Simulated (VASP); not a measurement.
The system is NaH, space group Fm-3m.

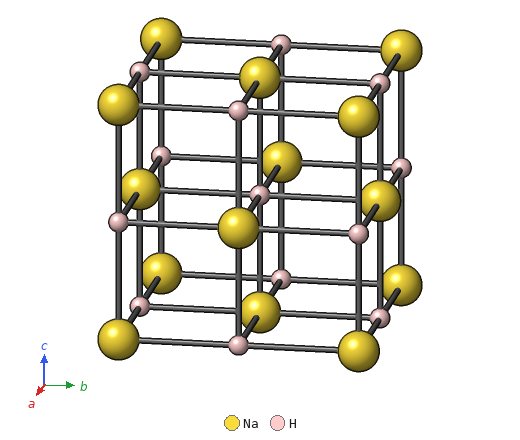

The structure (sodium yellow, hydrogen pink). Some periodic images of atoms are drawn too.

```xyz
2
Lattice="0.0000 2.4400 2.4400 2.4400 0.0000 2.4400 2.4400 2.4400 0.0000" Properties=species:S:1:pos:R:3 pbc="T T T"
Na    0.0000    0.0000    0.0000
H     2.4400    2.4400    2.4400
```

Computed with VASP 6.6.1: PBEsol; plane waves and PAW (Na_pv, H). Run with PAW datasets (Na_pv, H), PAW release PBE 64, 14×14×14 k-mesh, ENCUT 400 eV, ISMEAR 0, SIGMA 0.02 eV. The two step lengths give masses within 8 % of each other, so the edges are near parabolic along x, y and z; other directions were not tested. An edge lies off the Cartesian axes of reciprocal space, where x, y and z need not be principal axes, so masses along them can mix longitudinal and transverse values. Where a small direct gap sets a mass, a semilocal functional that makes the gap too small makes the mass too light; phonons, excitons and temperature are left out.

Question: Predict the Born effective charge.

Neutrality makes the Born charges add up to zero. The most electronegative element, H, alone carries negative charge. Mean Born effective charge: Na1 0.9736, H2 -0.9736 e.

Born effective charge (e), principal values of the symmetric part by kind of site:

| atom | atoms with these values | low | middle | high | mean |
| --- | --- | --- | --- | --- | --- |
| Na1 | 1 | 0.9736 | 0.9736 | 0.9736 | 0.9736 |
| H2 | 1 | -0.9736 | -0.9736 | -0.9736 | -0.9736 |

In full for Na1:

```
0.9736 0.0000 0.0000
0.0000 0.9736 0.0000
0.0000 0.0000 0.9736
```

Measured cost of this study's runs, whether or not they are used above (VASP, NaH, 2 atoms, cutoff 400 eV), all on 4 MPI ranks of AMD EPYC 7R13 (Zen 3), shared host:

| run | level | k-mesh | runs | wall time |
| --- | --- | --- | --- | --- |
| relaxation of atoms | PBEsol | 10×10×10 | 5 | 3 to 5 s each |
| SCF and bands | PBEsol | 14×14×14 | 1 | 14 s |
| SCF and bands | PBEsol | 10×10×10 | 6 | 3.8 to 12 s each |
| DFPT phonons and dielectric response | PBEsol | 14×14×14 | 1 | 91 s |
| SCF | PBE | 6×6×6 | 1 | 1.8 s |
| SCF and bands | HSE06 | 6×6×6 | 1 | 2.1 min |

[Lines on the potential files, build, host, timing and source positions are cut from VASP's logs without a mark.]

[Logs are printed without paths, hosts, clocks, repeated set-up lines and the standing remarks that a program may print on its own settings, such as how far it seeks lower states.]

[Hosts, paths, dates, database ids (printed as entryN), source tags and the programs' standing remarks are cut or masked in the printed files.]

[In band tables of VASP the shares of atoms and orbitals are scaled to a sum of 1 inside the atoms' spheres.]
